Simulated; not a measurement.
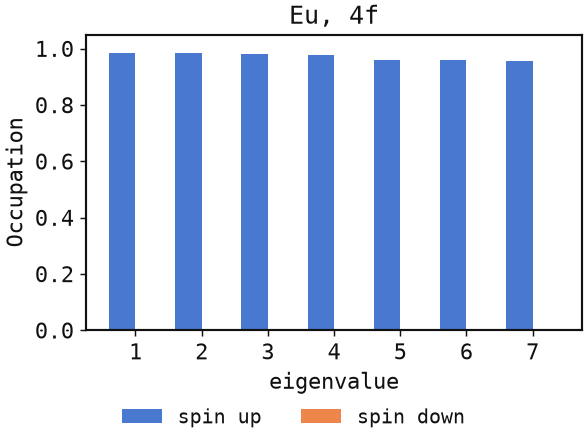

Eigenvalues of the local occupation matrix of the f shell (Löwdin-orthogonalised atomic projectors).

The material is EuGePt, space group P2_13, 12 atoms in the cell.

Method: DFT PBE, scalar-relativistic, plane waves, PAW, spin-polarised, 4×4×4 k mesh, 420 eV cutoff.

### What configuration do these occupations show?

Counting eigenvalues over 0.6 as filled, Eu has 7 filled f states (f⁷), 7 up and 0 down; the eigenvalues sum to 6.8.

The run may have settled in a state above the lowest, so this need not be the ground state. The k mesh is coarse for this system. Spin-orbit coupling is left out, which matters for Pt and Eu. Open shells can settle in several states, and this one need not be the lowest.

Run time: the PBE single point behind this (12 atoms in its input) took 29 s of wall time on 8 threads of Arm Neoverse V1, with a peak memory of 1.9 GiB. The host was shared, and the program was a development build.
